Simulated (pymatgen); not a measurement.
# The Debye–Waller factor in a powder pattern: Sr₂FeH₆

Sr₂FeH₆ in the cubic space group Fm3̄m; a = 7.415 Å (computed by DFT). The lines were computed for Ag Kα radiation (0.5609 Å) by kinematic theory, once with the atoms at rest and then with B factors that average 1.42 Å², 2.84 Å² and 5.68 Å². Each pattern is scaled to its strongest line; the right panel compares each line with its height for atoms at rest, relative to the line at the lowest angle.

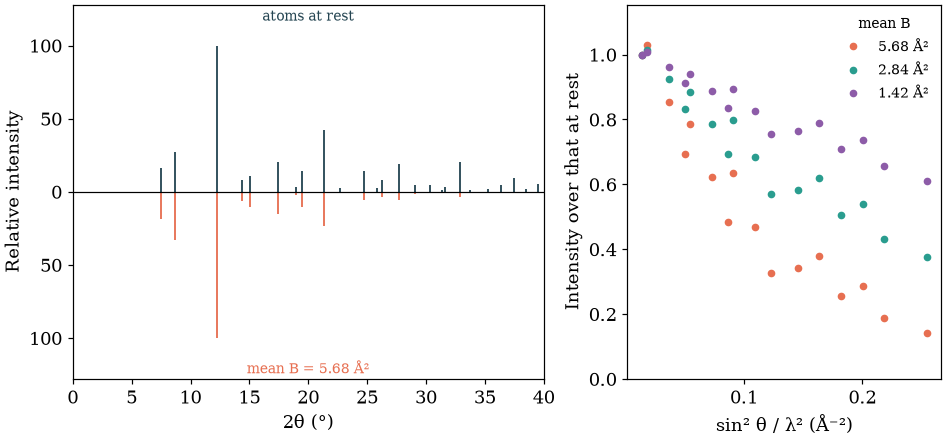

Thermal motion leaves every line where it is and weakens it by exp(−2B sin² θ/λ²), the more the higher the angle. (642) at 32.88°, the line at the highest angle that all runs share, keeps 14 % of its intensity when B averages 5.68 Å², measured against (111) at 7.51°. The formula with that mean B gives 6 %. The difference comes from the atoms' unlike B factors, which weigh differently in each line. Whether Sr₂FeH₆ takes this structure at room conditions isn't tested here.

Wall times of the underlying runs (pymatgen, X-ray powder pattern, Sr2FeH6): 4 runs, 1.3 s each, on 1 thread of Arm Neoverse V2, shared host.
